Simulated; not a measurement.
# Charge state +1 of Bi_Si in SiC (F-43m), part 2 of 2

How does the lattice of SiC (F-43m) respond to Bi_Si at charge +1, and which states lie at the filling edge? The model is a cell of 54 host atoms with 1 Si taken out and 1 Bi put in.

Plane-wave PAW DFT, r2SCAN; relaxation and single points of a defect supercell at fixed charge in a uniform background.

So far: The structure; Relaxation, r2SCAN.

## Step 3: Levels and charges at this geometry

Level of this step: plane-wave PAW DFT, r2SCAN; single point of a charged defect supercell on the structure relaxed with r2SCAN; PAW set soft_1.

This run also reports how far each state near the gap is spread.

qp1.point/input.yaml

```yaml
crystal:
  checkpoint: "../qp1.relax.run"
  host: checkpoint
total_charge: 1
basis:
  ecutwfc: 500
  xc_grid: 2
hamiltonian:
  xc: r2scan
  pseudopotentials: { kind: paw, paw: { folder: soft_1 } }
kpoints:
  mp_grid: { grid: [2, 2, 2], shift: [0.5, 0.5, 0.5] }
scf:
  occupations: { method: fixed }
  max_iter: 100
output:
  forces: true
  eigenvalues: true
  charged_corrections:
    epsilon: 7.06
    static_epsilon: 10.43
    defect_position: [0.333333, 0.666667, 0.666667]
  eigenstates: { localisation: true }
  populations: true
  band_densities: [{ bands: [v1, v1] }, { bands: [c1, c1] }]
  write_density: true
  write_potential: true
  volumetric_format: npy
checkpoint:
  read: "../qp1.relax.run"
  write: "../qp1.point.run"
  compress: false
  write_wavefunctions: false
  write_every: 100000
```

Run with:

```sh
$ dft run input.yaml --threads 4 --pin off --max-ram 7536MiB --backend cpu --events-out ev --progress --plain --runs-dir out
```

Numbers of over 12 decimals in the logs are rounded to 6 here.

The log of the run:

```text
[...]
Warning: the atoms were moved onto the symmetric positions of the space group found under crystal.symmetry.tolerance 1.0e-5 (fractional; [...]
Warning: checkpoint.read: the run can stay near the saved state's solution: 38 site(s) moved relative to the saved geometry (max |Δs| = 2.925e-6 fractional); [...]
crystal.checkpoint: the structure is that of <dir>, a `relax` run, at its step 6: its result, under r2scan at a charge of 1 e; 54 atoms read, 0 with a starting moment; crystal.structure_sha256 for this input is
[...]
Crystal: 54 atoms, lattice volume = 558.142 Å³
Basis set: ecut = 500 eV, 14163 PW (Γ), exchange–correlation on 144×144×144 points (8 copies of the dense FFT grid, shifted against one another)
Bands: 167, of which v1, the nominal top of the filled ones, is band 113 counted from 1 (112 counted from 0)
Symmetry: 2 space group operations
[...]
k-points: 3 of 8 (time reversal used)
[...]
SCF iter   1: F=—  HF=-35845.576447 eV  |F-HF|=—  |Δ(HF+E_count)|=         —  Δρ=1.63e-6  dr2=1.36e-8  dr2_τ=6.28e-8  ethr=1.39e-7  ⟨swp⟩=4.0  Hψ=3283  notcnv=0  defer=155
eigensolver tolerance schedule: the retry pair's looser diagonalisation over-reported the residual by 22969.10 of it (diagonalisation noise at an unbounded share of the residual, at the tolerance the schedule requests for it); [...]
[...]
SCF iter   2: F=—  HF=-35845.576215 eV  |F-HF|=—  |Δ(HF+E_count)|=   2.33e-4  Δρ=1.04e-6  dr2=5.43e-9  dr2_τ=7.34e-10  ethr=6.04e-12  ⟨swp⟩=23.7  Hψ=5672  notcnv=0
SCF iter   3: F=-35845.576215 eV  HF=-35845.576215 eV  |F-HF|=2.69e-10  |Δ(HF+E_count)|=  1.38e-10  Δρ=5.81e-7  dr2=1.50e-9  dr2_τ=2.93e-11  ethr=2.40e-12  ⟨swp⟩=6.0  Hψ=2562  notcnv=0
SCF 1 converged in 3 iterations: F = -35845.576215 eV  dr2 = 1.50e-9
[...]
SCF converged after 3 iterations
Free energy (F): -35845.576215 eV
[...]
Internal energy: -35845.576215 eV  (E = F + TS)
E sigma→0 (E₀):  -35845.576215 eV
Fermi energy:    9.760293 eV
[...]
--- Forces (eV/Å), atoms counted from 1 ---
  atom   1  Si    -0.00060203    -0.00018180    -0.00018180
  atom   2  C      0.00003694     0.00010449     0.00010449
  [... 10 atoms left out ...]
  atom  13  Si     0.00101130     0.00040907    -0.00050555
  [... 4 atoms left out ...]
  atom  18  C     -0.00084242     0.00105651     0.00105651
  [... 6 atoms left out ...]
  atom  25  Si     0.00028031     0.00121417    -0.00001541
  [... 3 atoms left out ...]
  atom  29  Si    -0.00180966     0.00069141    -0.00133088
  atom  30  C      0.00086491    -0.00059589    -0.00079634
  atom  31  Si    -0.00145484    -0.00047556     0.00118241
  [... 2 atoms left out ...]
  atom  34  C      0.00086491    -0.00079634    -0.00059589
  atom  35  Bi     0.00226345     0.00514470     0.00514470
  atom  36  C      0.00032487    -0.00108923    -0.00108923
  [... 10 atoms left out ...]
  atom  47  Si     0.00038862     0.00056092     0.00114621
  [... 7 atoms left out ...]
  max |Σ_I F_I| component: 5.71e-4 eV/Å
--- Charged-cell corrections in eV (Makov–Payne, q = +1.000 e, ε = 7.060 of the electrons, 10.430 with the ions) ---
[...]
E_corr1          = +0.357746  (monopole, q²α_M/2εL)
  F Makov-Payne    = n/a  (the rows are of the electrons' constant alone; dft place-levels tells what screens the charge)
[...]
--- Band table (eV) ---
[...]
[... further k-points left out ...]
--- Löwdin populations: 54 sites ---
  site symbol       q [e]
     0     Si      2.9366
     1      C      4.9624
  [... 10 atoms left out ...]
    12     Si      2.9325
  [... 4 atoms left out ...]
    17      C      4.9385
  [... 6 atoms left out ...]
    24     Si      2.9325
  [... 3 atoms left out ...]
    28     Si      2.9323
    29      C      4.9386
    30     Si      2.9326
  [... 2 atoms left out ...]
    33      C      4.9386
    34     Bi     13.5699
    35      C      4.9364
  [... 10 atoms left out ...]
    46     Si      2.9325
  [... 7 atoms left out ...]
  spilling = 0.009666 (of n_electrons = 226.000000)
--- Band densities, each state counted as filled ---
  window                                       electrons  max residual (eV)  cut levels
  bands: [v1, v1]                               2.000000            9.9e-10           1
  bands: [c1, c1]                               2.000000             4.1e-5           0
```

The job ended after 56 s (4 threads of Arm Neoverse N1, shared host; peak memory 2.1 GiB; 3.6 min of CPU time).

Reading the cycles: dr2 is the Hartree energy of the density residual (eV), the measure of convergence; HF is the Harris–Foulkes estimate of the energy, which meets the free energy F at convergence.

From eigenstates.tsv, first k-point; energies on the run's zero. The participation number counts the atoms that a state is spread over, of 54; bands count from 0.

```tsv
spin	band	energy (eV)	occupation	participation	largest share on	share
both	107	9.047	2.00	32.9	C12	0.06
both	108	9.101	2.00	42.5	C38	0.04
both	109	9.258	2.00	34.0	C18	0.07
both	110	9.258	2.00	34.0	C20	0.06
both	111	9.760	2.00	39.8	C42	0.04
both	112	9.760	2.00	39.8	C20	0.05
both	113	12.598	0.00	48.1	Bi35	0.04
both	114	12.727	0.00	50.2	Si9	0.03
both	115	12.727	0.00	50.2	Si9	0.03
both	116	13.056	0.00	20.5	Bi35	0.13
both	117	13.476	0.00	50.7	Bi35	0.03
```

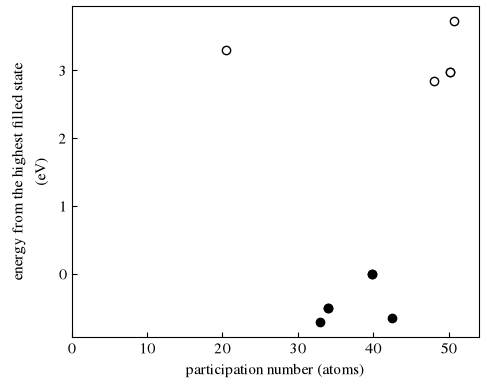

States next to the filling edge at the first k-point: energy against spread. Filled marks are occupied, open marks empty.

Under r2SCAN at the first k-point of a 2×2×2 shifted mesh, the highest filled state is spread over 40 of 54 atoms, and the lowest empty one, 2.84 eV above it, is spread over 48 of 54 atoms.

Löwdin populations of the atoms near the centre, and their excess over far atoms of the same element, which can also hold differences between inequivalent host sites (the log counts sites from 0):

```tsv
atom	distance from the centre (Å)	electrons	excess
Bi35	0.00	13.570	-
C30	2.11	4.939	-0.030
C18	2.12	4.939	-0.030
C34	2.12	4.939	-0.030
C36	2.12	4.936	-0.032
Si25	3.13	2.933	0.000
Si47	3.13	2.933	0.000
Si29	3.13	2.932	0.000
```

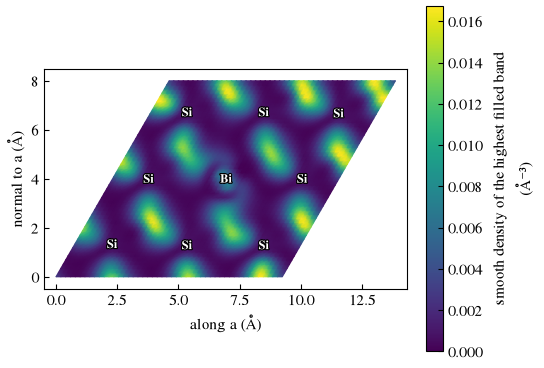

Smooth density of the highest filled band in the ac plane at fractional y = 0.667, through the centre, with atoms of Si and Bi within 0.45 Å of it.

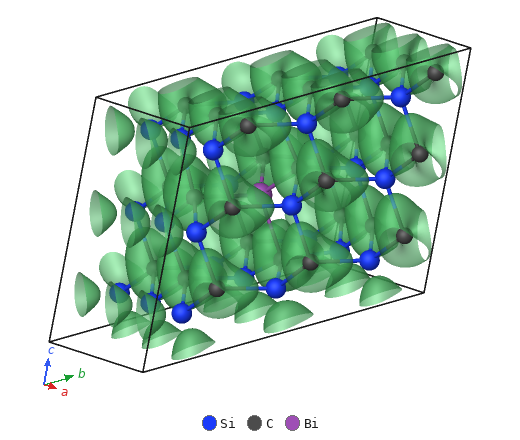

Surface of smooth density of the highest filled band = 0.0057 Å⁻³, which holds about 70 % of the integral of its size.

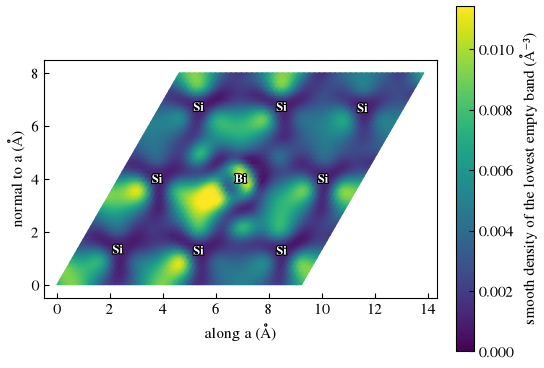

Smooth density of the lowest empty band in the ac plane at fractional y = 0.667, through the centre, with atoms of Si and Bi within 0.45 Å of it.

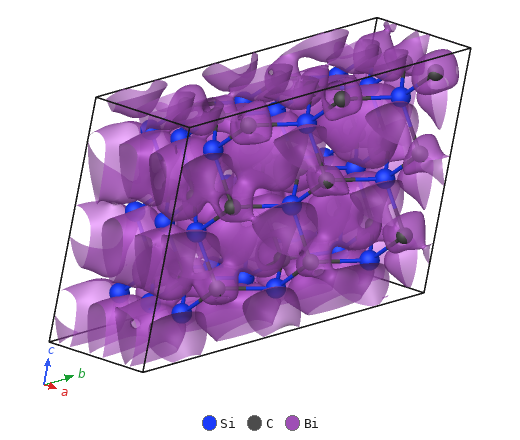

Surface of smooth density of the lowest empty band = 0.0035 Å⁻³, which holds about 70 % of the integral of its size.

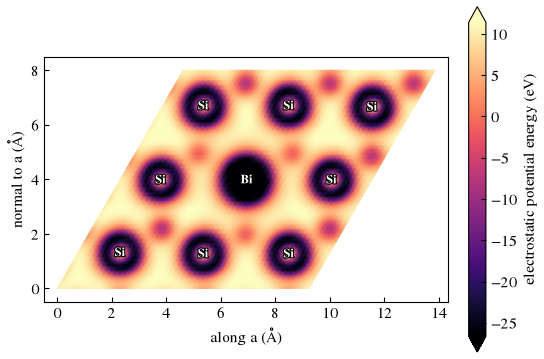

Electrostatic potential energy in the ac plane at fractional y = 0.667, through the centre, with atoms of Si and Bi within 0.45 Å of it. With pseudopotentials it is smooth inside the atoms' cores, unlike the true potential.

From the caveats of place-levels on the r2SCAN run of this state at a 2×2×2 shifted mesh, each cut to its opening words:

- charge +1: it parts from the run at its places by a charge that spreads by about 3.3 Å along one vector (1.3 Å or more is wide), by its potential at epsilon 7.06, taken [...]
- charge +1: its alignment with the host at atomic sites is doubtful: the mean over the far sites moves by +0.1156 eV from their farther parts to their nearer, more than [...]

## Step 4: Outcome

| Item | Value |
| --- | --- |
| charge | +1 |
| total moment | none, the run has no spin polarisation |
| energy gained in the first finished relaxation of this state as set up | 5.92 eV, from the randomly displaced start |
| largest displacement from the ideal sites | 0.24 Å |
| neighbours of Bi35 | C 2.12, C 2.12, C 2.12, C 2.12, Si 3.13, Si 3.13, Si 3.13, Si 3.13, Si 3.13, Si 3.13, Si 3.13, Si 3.13, Si 3.13, Si 3.14 Å |
| move of Bi35 off its site | 0.00 Å |
| highest filled state at the first k-point | spread over 40 of 54 atoms |
| lowest empty state at the first k-point | 2.84 eV above it, spread over 48 of 54 atoms |

**Reading.** At charge +1 the cell relaxes by 5.92 eV from its start (a figure that depends in part on that start) in its first finished relaxation; after the last one (r2SCAN) atoms stand up to 0.24 Å from the ideal sites; at the first k-point the highest filled state is spread over 40 of 54 atoms and the lowest empty one lies 2.84 eV above it. place-levels (r2SCAN) holds charge +1 at 0 μB, and puts (+1/0) at 1.76 eV (with band filling) (no change of the lowest state) above the valence top, with a gap of 1.71 eV. The energy fell by 5.922 eV from the randomly displaced start; against the sites as typed, C36 ends farthest off, by 0.24 Å, once the mean shift is taken out. Against a neutral run at the same places, place-levels reads the difference in charge as wide (3.28 Å where it is widest against the cell, wide from 1.31 Å); the carrier so read can be that of either run. Limits: r2SCAN makes the gap too small and tends to spread out bound carriers; spin–orbit coupling, which can matter with heavy atoms, is left out.

[Logs are printed without paths, hosts, clocks, repeated set-up lines and the standing remarks that a program may print on its own settings, such as how far it seeks lower states.]

[Hosts, paths, dates, database ids (printed as entryN), source tags and the programs' standing remarks are cut or masked in the printed files.]

[A defect's name tells the site on which it was built; relaxed atoms can leave that site.]

[For some hosts the program warned that the k-mesh of the response run may be too coarse for force constants and the static dielectric constant; such warnings are not shown here.]
